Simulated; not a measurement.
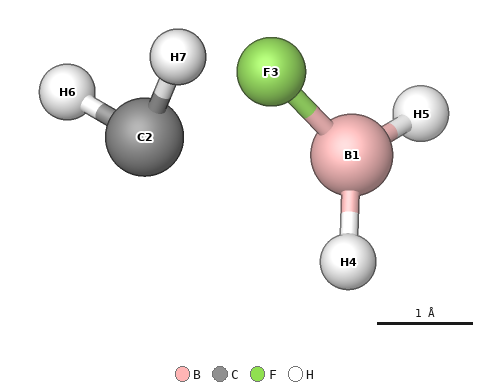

*The input geometry (ball-and-stick view, seen at a tilt; atoms are numbered from 1 in the order of the input).*

Bond lengths as drawn: B–F 1.33 Å, B–H 1.19 Å and C–H 1.11 Å.

**CH₄BF: single-point calculation**

System: CH₄BF.
Method: RKS wB97M-V/def2-TZVPP.

The geometry comes from this level: PBE0-D4/def2-TZVP.

The input:
```yaml
crystal:
  periodic: [false, false, false]
  atoms:
    - {symbol: B, position_ang: [-1.059717, 0.426441, -0.813447]}
    - {symbol: C, position_ang: [0.940229, -0.946404, 0.936122]}
    - {symbol: F, position_ang: [0.096869, 0.642385, -0.183235]}
    - {symbol: H, position_ang: [-1.552306, -0.651222, -0.716154]}
    - {symbol: H, position_ang: [-1.494613, 1.355357, -1.425441]}
    - {symbol: H, position_ang: [1.027059, -0.232889, 1.781248]}
    - {symbol: H, position_ang: [1.884807, -0.762199, 0.384101]}
basis:
  gaussian: {orbitals: def2-TZVPP}
hamiltonian: {xc: {name: wB97M-V}}
```

Hardware: 2 threads of Intel Xeon @ 2.50GHz, 11 GiB of memory available, shared host.

Command:
```bash
dft run in.yaml --threads 2 --pin off --events-out ev --progress --plain --max-ram 4352MiB
```

What the program printed:
```
Functional definition: wB97M-V
  name "wB97M-V"
  cite "Mardirossian & Head-Gordon, J. Chem. Phys. 144, 214110 (2016) doi:10.1063/1.4952647"
  cite "Becke, J. Chem. Phys. 107, 8554 (1997) doi:10.1063/1.475007"
  cite "Vydrov & Van Voorhis, J. Chem. Phys. 133, 244103 (2010) doi:10.1063/1.3521275"
  # Of w^i u^j: cxij and so on, Table III.
  parameter omega = 0.3/bohr
  parameter cx = 0.15
  parameter cx01 = 1.007
  parameter cx10 = 0.259
  parameter css00 = 0.443
  parameter css04 = -1.437
  parameter css10 = -4.535
  parameter css20 = -3.390
  parameter css43 = 4.278
  parameter cos00 = 1.000
  parameter cos10 = 1.358
  parameter cos20 = 2.924
  parameter cos21 = -8.812
  parameter cos60 = -1.390
  parameter cos61 = 9.142
  parameter b = 6.0
  parameter c = 0.01
  gx(w, u) = 1 - cx + cx01*u + cx10*w
  gss(w, u) = css00 + css04*u^4 + css10*w + css20*w^2 + css43*w^4*u^3
  gos(w, u) = cos00 + cos10*w + (cos20 + cos21*u)*w^2 + (cos60 + cos61*u)*w^6
  exchange = spin_sum(e_x_unif_sr(omega)*gx(b97_w, b97_u_x)) + cx*exact_x_sr(omega) + exact_x_lr(omega)
  correlation = spin_sum(e_c_pw_mod_same_spin*gss(b97_w, b97_u_same))
      + integral(e_c_pw_mod_opposite_spin*gos(b97_w_opposite, b97_u_opposite)) + vv10(b, c)
741 factors; their error is unknown
196 factors; integrals over basis functions are off by at most 1.5e-5 eV
mean field evaluation 1: about -4490.3733 eV, gradient 2.5e1 eV
mean field evaluation 2: about -4490.9691 eV, gradient 2.2e1 eV
mean field evaluation 4: about -4491.6207 eV, gradient 1.2e0 eV
mean field evaluation 8: about -4491.6239 eV, gradient 4.4e-1 eV
mean field evaluation 16: about -4491.6243 eV, gradient 1.6e-4 eV
mean field -4491.62425020 eV, -165.0641466627 hartree, gradient 3.4e-5 eV, S^2 0.000000; 0 other end points of the search recorded, 0 dependent functions left out
reference -4491.62429724 eV, -165.0641483915 hartree; 12, 12 occupied and 137, 137 virtual orbitals, 741 factors
Total energy: -4491.62429724 eV, -165.0641483915 hartree
```

Summary:

| quantity | value |
| --- | --- |
| outcome | converged |
| total energy | −4491.6243 eV |
| SCF solution under orbital rotations | stable |
| wall time | 6.5 s (CPU time 12 s) |
| peak memory | 0.29 GiB |
